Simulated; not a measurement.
# Density of states and valence spectrum of SrLi₂SnS₄

SrLi₂SnS₄ (space group I4̄2m, No. 121), a = 6.659 Å and c = 7.918 Å. A PBE calculation with spin–orbit coupling by the program (a plane-wave cutoff of 420 eV and 6 × 6 × 6 k-points); the density of states was taken on 10 × 10 × 10 k-points. Each shell's density of states is weighted with its atomic cross section and its angular factor (linearly polarised light, analyser at 0°) and broadened (Gaussian of 0.45 eV, Lorentzian of 0.2 eV growing by 0.08 eV per eV of depth).

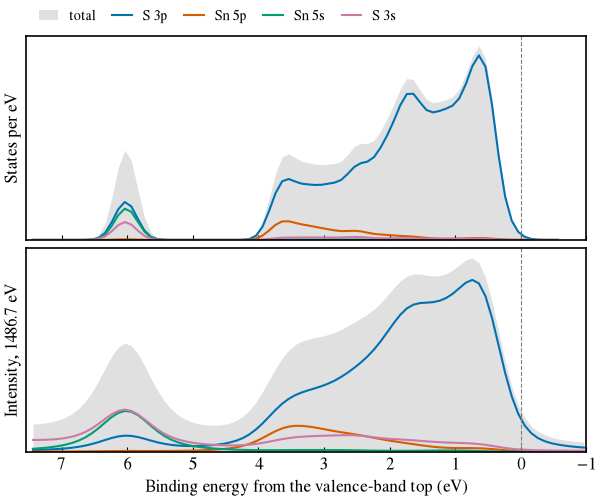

Of the filled states in the plot 83 % are S 3p, but they give 67 % of the intensity that these states yield at 1486.7 eV, since their cross section per electron is small. In the plot the spectrum peaks at 0.7 eV (S 3p, 88 %) and 6.0 eV (a mix, S 3s first with 39 %). Other strong lines lie outside the plot: S 3s at 11.2 eV, Sr 4p at 15.8 eV and Sn 4d at 20.6 eV. Measured levels of such inner shells lie deeper. With the lifetime broadening chosen here, their tails reach into the plot and count in the shares.

The levels are Kohn–Sham ones, so measured peaks can lie elsewhere, and satellites and background are missing.

Cost of the run (SCF, bands and DOS, PBE, spin-orbit, SrLi2SnS4, 8 atoms, k-mesh 6×6×6, cutoff 420 eV, dense mesh 10×10×10): 6.1 min of wall time on 4 threads of Arm Neoverse V2, shared host.
